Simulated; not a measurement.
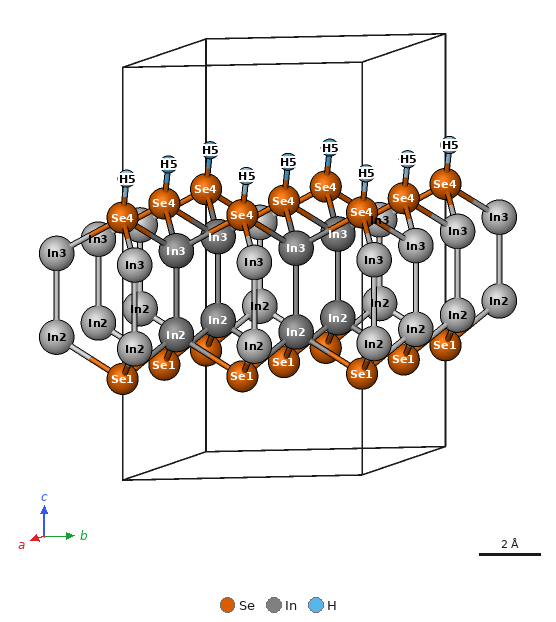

Figure 1. The input geometry (ball-and-stick view of the 2 × 2 repeat of the cell, with the vacuum cut short, seen slightly off an axis; neighbours outside the cell are drawn fainter; atoms are numbered from 1 in the order of the input). An atom can appear more than once, as a periodic image.

# Single-point calculation, with input and output: In2HSe2 (part 1 of 3)

- system: In2HSe2 (slab, 5 atoms in the cell)
- method: DFT, PBE, dispersion d3bj, plane waves, PAW, PAW set soft_1, spin-polarised

The structure derives from an entry of the Crystallography Open Database. Figures and captions count atoms from 1; the log counts them from 0 in places.

Input file
```yaml
crystal:
  lattice:
    - [4.0266103726, 0.0, 0.0]
    - [-2.0133051863, 3.4871468738, 0.0]
    - [0.0, 0.0, 20.8853553747]
  atoms:
    - { symbol: Se, position: [0.0, 0.0, 0.1915217591] }
    - { symbol: In, position: [0.6666666667, 0.3333333334, 0.2535479421] }
    - { symbol: In, position: [0.6666666667, 0.3333333334, 0.3873488619] }
    - { symbol: Se, position: [0.0, 0.0, 0.4493749427] }
    - { symbol: H, position: [0.2222222222, 0.1111111111, 0.5162833241], spin: 1.0 }
basis:
  ecutwfc: 420
kpoints:
  mp_grid: { grid: [9, 9, 1] }
hamiltonian:
  xc: pbe
  pseudopotentials: { kind: paw, paw: { folder: soft_1 } }
  dispersion: d3bj
scf:
  occupations: { method: gaussian, width: 0.05 }
  mixing: { algorithm: broyden, beta: 0.1 }
output:
  forces: true
  eigenvalues: true
magnetization:
  spin_polarized: true
efield:
  axis: 3
  dipole_correction: true
  ramp_width: 0.04
```

Command:
```bash
dft run input.yaml --threads 2 --pin off --max-ram 6144MiB --backend cpu --events-out ev --progress --plain --runs-dir out
```

Log
```
Engine: dft, x86_64-unknown-linux-gnu
Pseudopotentials: kind: paw
Pseudopotential: Se, paw, valence charge 16, recommended cutoff 420 eV (normal), [file]
Pseudopotential: In, paw, valence charge 13, recommended cutoff 420 eV (normal), [file]
Pseudopotential: H, paw, valence charge 1, recommended cutoff 420 eV (normal), [file]
Functional definition: PBE
  parameter kappa = 0.804
  parameter beta = 0.06672455060314922
  exchange = pbe_x(kappa = kappa, mu = beta*pi^2/3)
  correlation = pbe_c(beta = beta)
Crystal: 5 atoms, lattice volume = 293.259 Å³
Basis set: ecut = 420 eV, 5769 PW (Γ), exchange–correlation on 54×54×288 points (8 copies of the dense FFT grid, shifted against one another)
Bands: 36, of which v1, the nominal top of the filled ones, is band 30 counted from 1 (29 counted from 0)
Symmetry: 2 space group operations
k-points: 25 of 81 (time reversal used)
Non-local potential: Se, projectors of the file, l = 0: 2, l = 1: 2, l = 2: 3, l = 3: 1
Non-local potential: In, projectors of the file, l = 0: 2, l = 1: 2, l = 2: 2, l = 3: 1
Non-local potential: H, projectors of the file, l = 0: 2, l = 1: 1
PAW form: soft (Blöchl's): semilocal exchange-correlation on the pseudo side does not see the compensation charge
PAW one-centre angular grid: Se, 590 points (default); XC on 64 Gauss nodes
PAW one-centre angular grid: In, 590 points (default); XC on 64 Gauss nodes
PAW one-centre angular grid: H, 110 points (default); XC on 64 Gauss nodes
Initial density: superposition of atomic densities (neutral atoms: chi_scale 0, normalization atom)
Starting moments: Σ|m| = 1 μB on 1 of 5 sites
Initial wavefunctions: pseudopotential atomic-orbital guess
Functional: x = pbe(κ = 0.804, μ = 0.2195149727645171), c = pbe(β = 0.06672455060314922)
```

The run behind this (5 atoms in its input) took 60 s on 2 threads of Intel Xeon Platinum 8488C (Sapphire Rapids), with a peak memory of 0.77 GiB. The host was shared with other jobs. The program was a development build.
